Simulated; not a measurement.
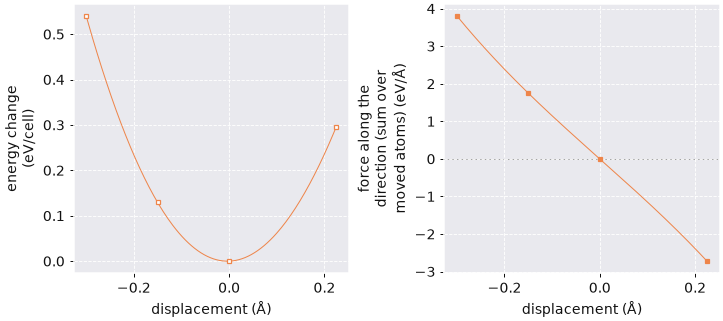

**Figure.** Energy change and force along the direction (sum over moved atoms) against displacement for Ta₃Ru, space group Cmmm (No. 65).

The energy rises on both sides of the starting structure, which is therefore a minimum along this path. The energy change is 0.5406 eV/cell at displacement −0.300 Å and 0.2965 eV/cell at 0.225 Å; the lowest computed point is at displacement 0.000 Å (0.0000 eV/cell). The force along the direction (sum over moved atoms) falls from 3.81 eV/Å at displacement −0.300 Å to −2.72 eV/Å at 0.225 Å, and changes sign near 0.00 Å.

Method: all atoms of one element of a crystal moved along a line, all else fixed, by plane-wave density functional theory with PAW datasets, free energies less that of the undisturbed cell; scalar-relativistic. Level: PBEsol, no spin polarisation.

- wave cutoff: 420 eV
- k mesh: 18×18×6
- occupations: Gaussian
- smearing width: 0.15 eV
- k shift: (0, 0, 0) (mesh steps)
- start: relaxed
- moved element: Ru
- direction: (0, 0, 1) (Cartesian unit vector)

The given structure:
```
CELL_PARAMETERS angstrom
1.63462 -2.31805 0.00000
1.63462 2.31805 0.00000
0.00000 0.00000 8.74577
ATOMIC_POSITIONS crystal
Ta 0.50000 0.50000 0.76355
Ta 0.00000 0.00000 0.50000
Ta 0.50000 0.50000 0.23645
Ru 0.00000 0.00000 0.00000
```

Note: no spin polarisation, a magnetic state may lie lower.

Timing: 4 of the runs behind this (PBEsol single point; inputs of 4 atoms) took 40 to 63 s of wall time each, on one thread of Intel Xeon Platinum 8488C (Sapphire Rapids). Launch command: `dft run input.yaml --threads 1 --pin off --max-ram 2560MiB --backend cpu --events-out ev --progress --plain --runs-dir out`. The hosts were shared with other jobs. The program was a development build.
